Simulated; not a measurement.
# Relaxation around Ca on the Ba site in BaO

Ca on the Ba site in BaO, a crystal with space group Fm3̄m: neutral, in a supercell of 54 atoms. The atoms were relaxed with r²SCAN.

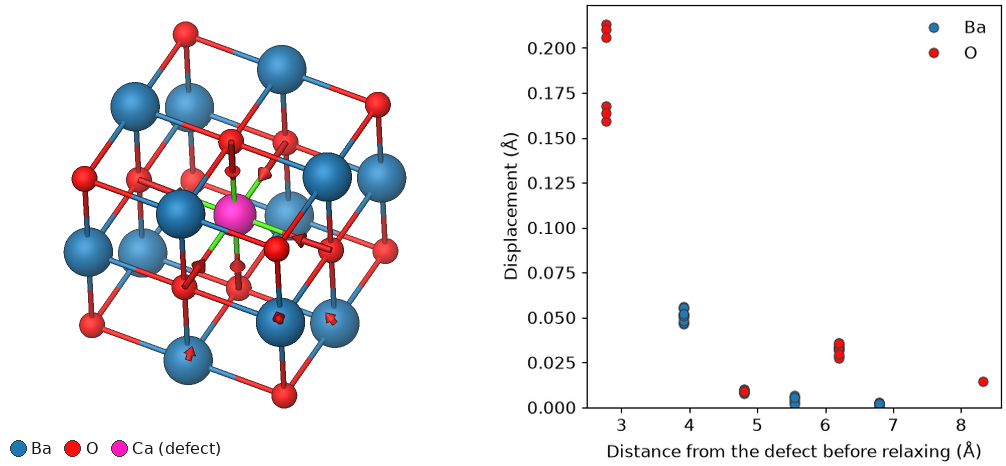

Left: the surroundings of the defect before relaxing, with arrows 7 times as long as the displacements. Right: how far each other atom moves.

The nearest neighbours of the Ca atom are six O. Their distance from it shrinks from 2.77 to 2.59 Å on average. They don't all do so alike: afterwards they lie between 2.54 and 2.63 Å away. The largest displacement of another atom is 0.21 Å; beyond 5.9 Å, half the shortest distance between a defect and its periodic image, no atom moves by more than 0.04 Å.

Measured cost: 1.9 min on 4 threads of Arm Neoverse V2, shared host (relaxation of atoms, r2SCAN, Ba26CaO27, 54 atoms, k-mesh 1×1×1, cutoff 500 eV).
